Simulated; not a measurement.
Input of the run:

```
crystal:
  lattice:
    - [4.7897026203, 0.0, 0.0]
    - [-2.3948513102, 4.1480041458, 0.0]
    - [0.0, 0.0, 2.7274712545]
  atoms:
    - { symbol: Li, position: [0.6666666667, 0.3333333333, 0.0] }
    - { symbol: Li, position: [0.3333333333, 0.6666666667, 0.0] }
    - { symbol: Hf, position: [0.0, 0.0, 0.0] }
    - { symbol: O, position: [0.0, 0.5, 0.5] }
    - { symbol: O, position: [0.5, 0.5, 0.5] }
    - { symbol: O, position: [0.5, 0.0, 0.5] }
basis:
  ecutwfc: 420
kpoints:
  mp_grid: { grid: [12, 12, 14] }
  band_path:
    path:
      - [[0.0, 0.0, 0.0], [0.5, 0.0, 0.0], [0.33333333, 0.33333333, 0.0], [0.0, 0.0, 0.0], [0.0, 0.0, 0.5], [0.5, 0.0, 0.5], [0.33333333, 0.33333333, 0.5], [0.0, 0.0, 0.5]]
      - [[0.5, 0.0, 0.5], [0.5, 0.0, 0.0]]
      - [[0.33333333, 0.33333333, 0.5], [0.33333333, 0.33333333, 0.0]]
    npoints: 14
hamiltonian:
  xc: pbe
scf:
  occupations: { method: gaussian, width: 0.1 }
  n_extra_bands: 15
output:
  forces: true
  stress: true
  eigenvalues: true
  populations: true
  dos: { projected: true, de: 0.02, nscf_kmesh: { grid: [15, 15, 17] } }
  bader: true
  write_density: true
  write_potential: true
  elf: true
  volumetric_format: npy
```

Command:
```bash
dft run input.yaml --threads 1 --pin off --max-ram 2560MiB --backend cpu --events-out ev --progress --plain --runs-dir out
```

Predict the main features of the band structure. The path is Γ–M–K–Γ–A–L–H–A|L–M|H–K.

A metal: 3 bands cross the Fermi level along this path. The last band that the electron count would fill rises to 0.26 eV above the Fermi level at A, leaving holes there, and the next band dips to 0.87 eV below it at K, holding electrons: an overlap of 1.13 eV. Bands cross the Fermi level on Γ–M, K–Γ, Γ–A, A–L, H–A, L–M and H–K, and not on M–K and L–H. At Γ the nearest levels lie 0.81 eV below and 0.12 eV above the Fermi level.

The structure is an invented one, so it need not be a known or stable phase. Spin-orbit coupling is left out, which matters for Hf.

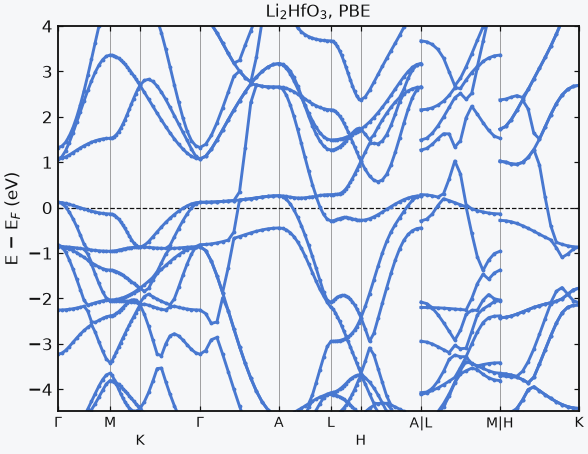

Band structure. Energies are counted from the Fermi level.

Time and hardware: the PBE single point behind this (6 atoms in its input) took 51 s on one thread of Intel Xeon Platinum 8488C (Sapphire Rapids), with a peak memory of 0.66 GiB. The host was shared, so the time is rough. The program was a development build.
